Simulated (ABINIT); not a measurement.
# Band structure of CaS

Oldhamite (CaS), cubic, space group Fm3̄m (No. 225), a = 5.686 Å. The plot shows bands taken from a PBE calculation by ABINIT (a plane-wave cutoff of 762 eV). Dots are the computed points. Zero is the top of the valence band.

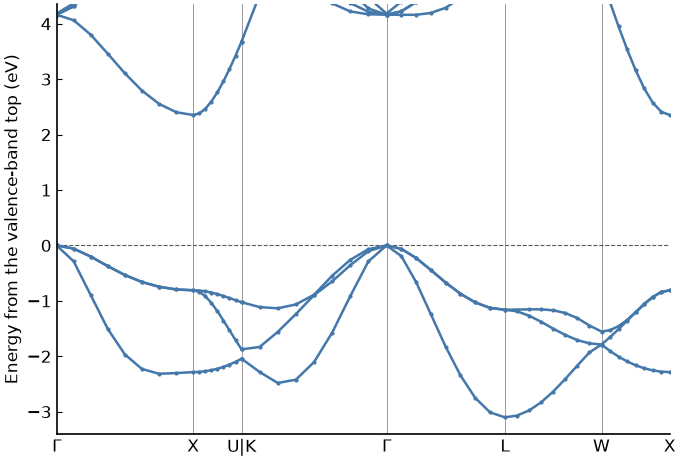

Along this path the valence-band top lies at Γ and the conduction-band bottom at X. That makes an indirect gap of 2.35 eV. Vertical transitions start at 3.16 eV, at X. The uppermost set of filled bands, three in number, spans 3.1 eV on these lines. Gaps from PBE tend to fall short of measured ones, often by a third or more.

Measured cost of this study's runs, whether or not they are used above (ABINIT, PBE, CaS, 2 atoms, cutoff 28 Ha), all on 4 MPI ranks of Arm Neoverse V1, shared host:

| run | k-mesh | wall time |
| --- | --- | --- |
| SCF | 6×6×6 | 6.7 s |
| bands | – | 13 s |

Each time is that of one step. Some steps read the files of earlier runs, which need not all be listed here.
